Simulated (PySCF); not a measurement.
**CH6NSi− (SMILES C[N-][SiH3]): CAM-B3LYP/def2-TZVP (density fitting with cc-pvtz-jkfit)**

What is the vertical singlet–triplet gap of CH6NSi− at CAM-B3LYP/def2-TZVP (density fitting with cc-pvtz-jkfit)? Input form: a Python script.

Program for the calculation: PySCF 2.14.0.

2 further runs of the same task are left out: 2 set aside as unsound or not needed.

**1. Starting point**

CH6NSi− has 9 atoms, charge -1, and is taken as a singlet. As SMILES, `C[N-][SiH3]`. Geometry: relaxed at GFN2-xTB.

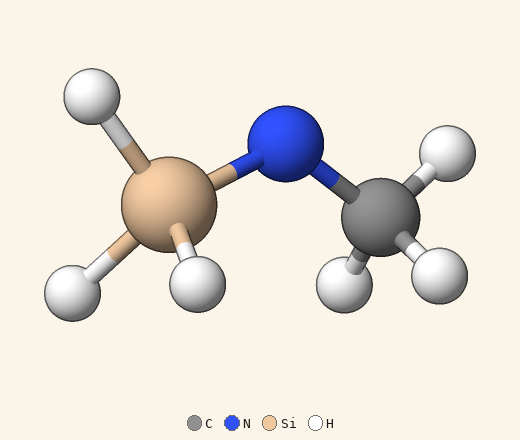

Viewed from a chosen angle; carbon grey, nitrogen blue, silicon light orange, hydrogen white.

**2. The energy at CAM-B3LYP/def2-TZVP (density fitting with cc-pvtz-jkfit)**

File geometry.xyz:

```xyz
9
CH6NSi
C     -0.712670     0.919970    -0.811790
N     -0.509930     0.391650     0.487660
Si     0.578670    -0.793220     0.839100
H      0.184970     1.402450    -1.260460
H     -1.495620     1.699930    -0.774320
H     -1.052450     0.176080    -1.567380
H      2.062060    -0.577760     0.574520
H      0.451190    -2.171650     0.208950
H      0.493780    -1.047460     2.303720
```

File job.py:

```python
from pyscf import gto, dft

molecule = gto.Mole()
molecule.atom = 'geometry.xyz'
molecule.basis = 'def2-tzvp'
molecule.verbose = 4
molecule.spin = 0
molecule.charge = -1
molecule.max_memory = 1860
molecule.build()

myscf = dft.RKS(molecule, xc='cam-b3lyp')
myscf = myscf.density_fit(auxbasis='cc-pvtz-jkfit')
myscf.conv_tol = 1e-10
myscf.grids.level = 4
myscf.kernel()
if not myscf.converged:
    myscf = myscf.newton().run(myscf.mo_coeff, myscf.mo_occ)

e_tot = myscf.e_tot
print('Final energy', e_tot)
```

Launch:

```sh
$ OMP_NUM_THREADS=1 python job.py
```

Standard output:

```text
PySCF version 2.14.0

[INPUT] num. atoms = 9
[INPUT] num. electrons = 34
[INPUT] charge = -1
[INPUT] spin (= nelec alpha-beta = 2S) = 0
[INPUT] symmetry False subgroup None
[INPUT] Mole.unit = angstrom
[INPUT] Symbol           X                Y                Z      unit          X                Y                Z       unit  Magmom
[INPUT]  1 C     -0.712670000000   0.919970000000  -0.811790000000 AA   -1.346751117194   1.738491342816  -1.534060770661 Bohr   0.0
[INPUT]  2 N     -0.509930000000   0.391650000000   0.487660000000 AA   -0.963628042699   0.740111236686   0.921543841905 Bohr   0.0
[INPUT]  3 Si     0.578670000000  -0.793220000000   0.839100000000 AA    1.093527816502  -1.498968556527   1.585669191123 Bohr   0.0
[INPUT]  4 H      0.184970000000   1.402450000000  -1.260460000000 AA    0.349542641261   2.650246403396  -2.381924190969 Bohr   0.0
[INPUT]  5 H     -1.495620000000   1.699930000000  -0.774320000000 AA   -2.826312186422   3.212402130932  -1.463252732773 Bohr   0.0
[INPUT]  6 H     -1.052450000000   0.176080000000  -1.567380000000 AA   -1.988842259798   0.332742976013  -2.961918933121 Bohr   0.0
[INPUT]  7 H      2.062060000000  -0.577760000000   0.574520000000 AA    3.896728652421  -1.091808165729   1.085685453085 Bohr   0.0
[INPUT]  8 H      0.451190000000  -2.171650000000   0.208950000000 AA    0.852625530143  -4.103823738412   0.394858273728 Bohr   0.0
[INPUT]  9 H      0.493780000000  -1.047460000000   2.303720000000 AA    0.933108965788  -1.979412526437   4.353399867683 Bohr   0.0

nuclear repulsion = 108.601580065052
number of shells = 59
number of NR pGTOs = 203
number of NR cGTOs = 135
basis = def2-tzvp
ecp = {}

******** <class 'pyscf.df.df_jk.DFRKS'> ********
method = DFRKS
initial guess = minao
damping factor = 0
level_shift factor = 0
DIIS = <class 'pyscf.scf.diis.CDIIS'>
diis_start_cycle = 1
diis_space = 8
diis_damp = 0
SCF conv_tol = 1e-10
SCF conv_tol_grad = None
SCF max_cycles = 50
direct_scf = False
XC library pyscf.dft.libxc version 7.0.0
    S. Lehtola, C. Steigemann, M. J.T. Oliveira, and M. A.L. Marques.,  SoftwareX 7, 1–5 (2018)
XC functionals = cam-b3lyp
    T. Yanai, D. P. Tew, and N. C. Handy.,  Chem. Phys. Lett. 393, 51 (2004)
radial grids:
    Treutler-Ahlrichs [JCP 102, 346 (1995); DOI:10.1063/1.469408] (M4) radial grids

becke partition: Becke, JCP 88, 2547 (1988); DOI:10.1063/1.454033
pruning grids: <function nwchem_prune>
grids dens level: 4
symmetrized grids: False
atomic radii adjust function: <function treutler_atomic_radii_adjust>
small_rho_cutoff = 0
Set gradient conv threshold to 1e-05
Initial guess from minao.
tot grids = 179656
******** <class 'pyscf.df.df.DF'> ********
auxbasis = cc-pvtz-jkfit
Create RSH-DF object <pyscf.df.df.DF object> for omega=0.33
******** <class 'pyscf.df.df.DF'> ********
auxbasis = auxmol.basis = cc-pvtz-jkfit
init E= -385.868864183241
  HOMO = -0.260988970451756  LUMO = 0.010065117271882  gap/eV = 7.37576
cycle= 1 E= -385.830014105391  delta_E= 0.0389  |g|= 0.696  |ddm|= 2.07
  HOMO = 0.129384285512432  LUMO = 0.250608404554317  gap/eV = 3.29868
cycle= 2 E= -385.638808676004  delta_E= 0.191  |g|= 1.15  |ddm|= 3.01
  HOMO = -0.0335219980720309  LUMO = 0.237064465656517  gap/eV = 7.36303
cycle= 3 E= -385.953737328279  delta_E= -0.315  |g|= 0.0477  |ddm|= 2.16
  HOMO = -0.0439595995810411  LUMO = 0.233831213026252  gap/eV = 7.55907
cycle= 4 E= -385.954318061712  delta_E= -0.000581  |g|= 0.0167  |ddm|= 0.0802
  HOMO = -0.0419990376573193  LUMO = 0.234907769409994  gap/eV = 7.53502
cycle= 5 E= -385.954402061362  delta_E= -8.4e-05  |g|= 0.00425  |ddm|= 0.0281
  HOMO = -0.0424876220436877  LUMO = 0.234720406206802  gap/eV = 7.54321
cycle= 6 E= -385.954405903143  delta_E= -3.84e-06  |g|= 0.000632  |ddm|= 0.00772
  HOMO = -0.0424131572973464  LUMO = 0.234728026902916  gap/eV = 7.54140
cycle= 7 E= -385.954406158838  delta_E= -2.56e-07  |g|= 0.000161  |ddm|= 0.00303
  HOMO = -0.0423813049373367  LUMO = 0.234726755025799  gap/eV = 7.54049
cycle= 8 E= -385.954406183213  delta_E= -2.44e-08  |g|= 4.11e-05  |ddm|= 0.000921
  HOMO = -0.0423774107363251  LUMO = 0.23473060077093  gap/eV = 7.54049
cycle= 9 E= -385.954406185044  delta_E= -1.83e-09  |g|= 1.68e-05  |ddm|= 0.000251
  HOMO = -0.0423793028223478  LUMO = 0.234729469594094  gap/eV = 7.54051
cycle= 10 E= -385.954406185197  delta_E= -1.53e-10  |g|= 7.44e-06  |ddm|= 6e-05
  HOMO = -0.0423797297437463  LUMO = 0.234729365096969  gap/eV = 7.54052
cycle= 11 E= -385.954406185219  delta_E= -2.21e-11  |g|= 3.03e-06  |ddm|= 2.06e-05
  HOMO = -0.042378850012909  LUMO = 0.2347294425782  gap/eV = 7.54050
Extra cycle  E= -385.954406185215  delta_E= 3.69e-12  |g|= 3.76e-06  |ddm|= 1.01e-05
converged SCF energy = -385.954406185215
Final energy -385.9544061852155
```

Run time: 23 s. Hardware: 1 thread of Arm Neoverse V1, shared host; peak memory 0.54 GiB.

**3. The triplet, same level**

File run.py:

```python
from pyscf import gto, dft

mol = gto.M(
    atom='''
C       -0.712670       0.919970      -0.811790
N       -0.509930       0.391650       0.487660
Si       0.578670      -0.793220       0.839100
H        0.184970       1.402450      -1.260460
H       -1.495620       1.699930      -0.774320
H       -1.052450       0.176080      -1.567380
H        2.062060      -0.577760       0.574520
H        0.451190      -2.171650       0.208950
H        0.493780      -1.047460       2.303720
''',
    basis='def2-tzvp',
    verbose=3,
    spin=2,
    charge=-1,
    max_memory=1860,
)

calc0 = dft.UKS(mol, xc='cam-b3lyp')
calc0 = calc0.density_fit(auxbasis='cc-pvtz-jkfit')
calc0.grids.level = 4
calc0.conv_tol = 1e-10
calc0.kernel()
if not calc0.converged:
    calc0 = calc0.newton().run(calc0.mo_coeff, calc0.mo_occ)

etot = calc0.e_tot
print('Final energy', etot)
```

Launch:

```sh
$ OMP_NUM_THREADS=1 python run.py
```

Standard output:

```text
WARN: HOMO 0.0100651172718749 >= LUMO -0.26098897045177

WARN: HOMO 0.112050059279156 >= LUMO 0.0910820042626739

WARN: HOMO 0.103121535842767 >= LUMO 0.0940791479617644

WARN: HOMO 0.104734742671468 >= LUMO 0.09803141377472

WARN: HOMO 0.104084929999608 >= LUMO 0.0980153496227771

WARN: HOMO 0.104189449990898 >= LUMO 0.0982254966466343

WARN: HOMO 0.104149044885588 >= LUMO 0.097877073759868

WARN: HOMO 0.104035092820986 >= LUMO 0.0975359423778315

WARN: HOMO 0.10402027601436 >= LUMO 0.0973110721380195

WARN: HOMO 0.104012113165261 >= LUMO 0.0972211305267123

WARN: HOMO 0.104017940080723 >= LUMO 0.0972121364981788

WARN: HOMO 0.104014932856948 >= LUMO 0.0972086191844141

WARN: HOMO 0.104014848336718 >= LUMO 0.0972052269509263

WARN: HOMO 0.104015145325896 >= LUMO 0.0972064244000919

WARN: HOMO 0.104014997078345 >= LUMO 0.097205914513296

WARN: HOMO 0.104014866461092 >= LUMO 0.0972057077996027

WARN: HOMO 0.104014923350981 >= LUMO 0.0972058799254825

WARN: HOMO 0.104014901591462 >= LUMO 0.0972058886591043

converged SCF energy = -385.810122070921  <S^2> = 2.0052928  2S+1 = 3.0035265
Final energy -385.8101220709209
```

Run time: 65 s. Hardware: 1 thread of Arm Neoverse V1, shared host; peak memory 0.56 GiB.

**4. Summary of results**

At CAM-B3LYP/def2-TZVP (density fitting with cc-pvtz-jkfit):

```
                                                      quantity          value
                                         singlet: total energy  -385.95441 Eh
                                          singlet: HOMO energy       -1.15 eV
                                          singlet: LUMO energy        6.39 eV
singlet: HOMO–LUMO gap (to an unbound level, set by the basis)        7.54 eV
                                         triplet: total energy  -385.81012 Eh
                   triplet: HOMO energy (highest over α and β)        2.83 eV
                                                 triplet: ⟨S²⟩          2.005
              vertical energy of the triplet above the singlet       3.926 eV
```

What this shows: At this shape the triplet lies 3.93 eV (91 kcal/mol) above the singlet. For an anion a state so high probably lies above electron detachment. The HOMO (triplet) lies at positive energy, 2.83 eV; only total energies tell whether the electron is bound.
